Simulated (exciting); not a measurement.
Consider CsI, space group Fm-3m.

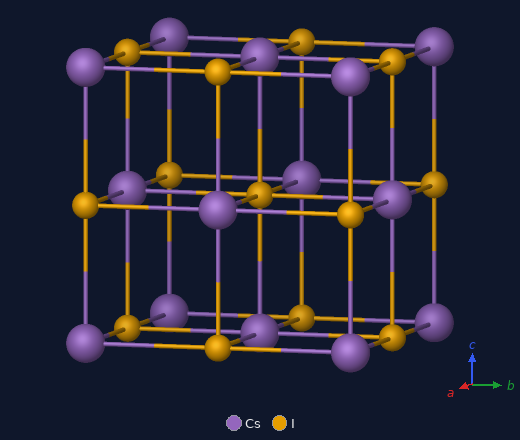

The structure (caesium purple, iodine orange). Some periodic images of atoms are drawn too.

```
Cs I
1.0
     0.00000    3.90508    3.90508
     3.90508    0.00000    3.90508
     3.90508    3.90508    0.00000
Cs I
1 1
Direct
  0.00000 0.00000 0.00000
  0.50000 0.50000 0.50000
```

Absorber: atom 2, with 6 Cs at 3.91 Å (octahedral, site symmetry m-3m). Method: exciting, all-electron LAPW+lo, LDA, exchange and screened direct term (singlet BSE), 3×3×3 shifted k points, 52 conduction bands, |G+q| up to 3 bohr⁻¹ (2 in the exchange term), full RPA screening with nempty = 85, Lorentzian half width 1.54 eV.

Q: What does the I L₃ spectrum look like, and is there a bound core exciton?

Bound core exciton? Yes on this mesh: the first bright state (over 5 % of the brightest) lies at -0.97 eV from the Kohn–Sham onset and at -1.37 eV from the lowest bare transition of its own mesh. Maxima (height): 5.3 eV (1.00), 10.6 eV (0.99) and 14.9 eV (0.83).

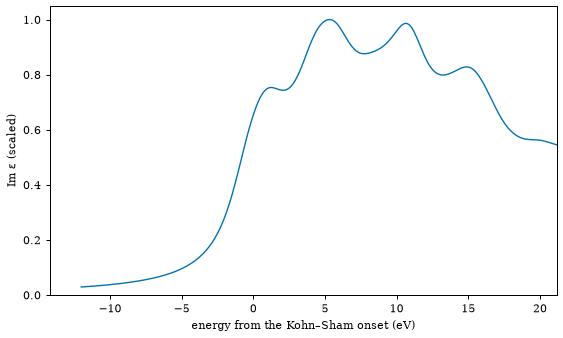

Energy from the Kohn–Sham onset, core level to the lowest empty state found on the meshes used; Im ε in relative units.

A mesh of 27 points doesn't converge binding energies, and fine structure above the first lines is partly noise of the mesh. Exchange and the short-range direct term aren't converged in the kernel cutoff. The zero comes from the unshifted 3×3×3 ground-state mesh; it is exact only where the band minimum lies on that mesh. The conduction states carry no spin here, so the exchange coupling to the spinor core hole is only partly held. This core level is treated alone, with no coupling to its spin–orbit partner. The Kohn–Sham onset, 4472 eV, is no photon energy (tabulated edge of the element: 4557 eV): the scale needs a rigid shift. Bands and screening come from semilocal DFT, whose small gap overscreens. Vibrations and energy-dependent lifetimes are left out. The structure is a Materials Project entry, computed there, and may be a hypothetical form.

Measured cost of this study's runs, whether or not they are used above (exciting, LDA, LAPW, CsI, 2 atoms, k-mesh 3×3×3), all on 4 MPI ranks of Intel Xeon at 2.50GHz (Skylake/Cascade Lake), shared host:

| run | empty bands | runs | wall time |
| --- | --- | --- | --- |
| SCF | – | 2 | 81 s to 1.9 min each |
| core-level BSE | 52 | 1 | 51 min |

Each time is that of one step. Some steps read the files of earlier runs, which need not all be listed here.

[Banner, clock and machine lines of the logs are left out without a mark of their own.]

[Logs are printed without paths, hosts, clocks, repeated set-up lines and the standing remarks that a program may print on its own settings, such as how far it seeks lower states.]

[Hosts, paths, dates, database ids (printed as entryN), source tags and the programs' standing remarks are cut or masked in the printed files.]
